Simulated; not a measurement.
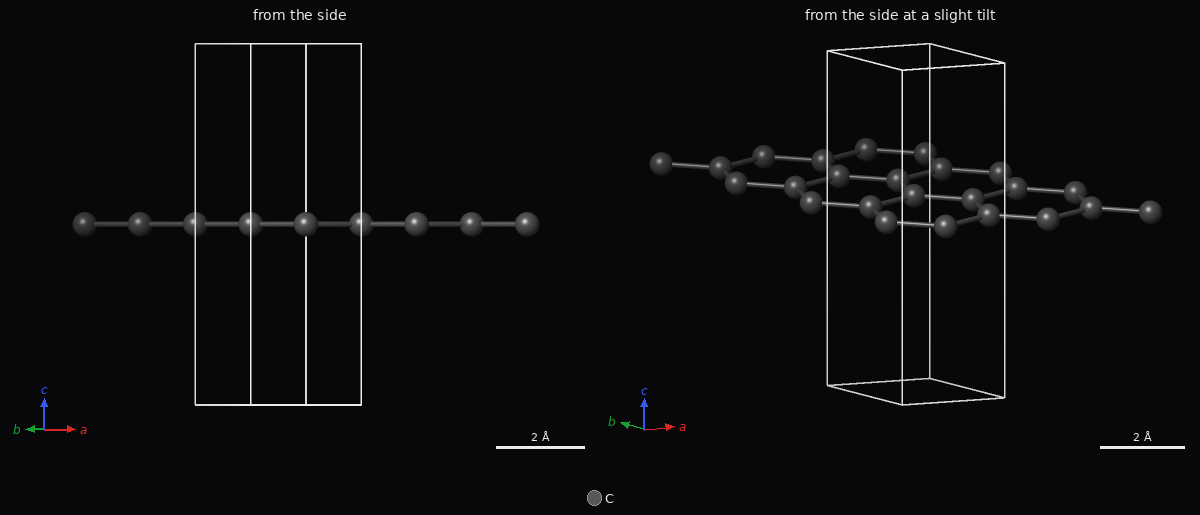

A ball-and-stick picture of a periodic sheet, seen from the side and from the side at a slight tilt. The surface normal points up in side views; the box is the simulation cell. 3×4 cells are drawn in the plane, with atoms at the edges repeated.

The cell holds 2 C.

**What is the thickness of the slab?**

About 0.0 Å from the lowest to the highest atom, with about 8 Å of vacuum to the next image.

**How is it built?**

The coordination shell of C holds three C in a trigonal planar arrangement at about 1.5 Å. The bonds build C layers parallel to the surface.

Provenance: a structure listed in the Materials Project. The cell was then strained or its atoms displaced on purpose. The program was used for an electronic-structure calculation on it.

At this level of theory the run's own cell isn't at rest (stretched, at -9 GPa), so its distances can differ from those at equilibrium, the more so the softer the solid.

The r2SCAN single point behind this (2 atoms in its input) took 7 s on one thread of virtual AMD Turin (Zen 5), with a peak memory of 0.54 GiB. The host was shared with other jobs. The program was a development build.
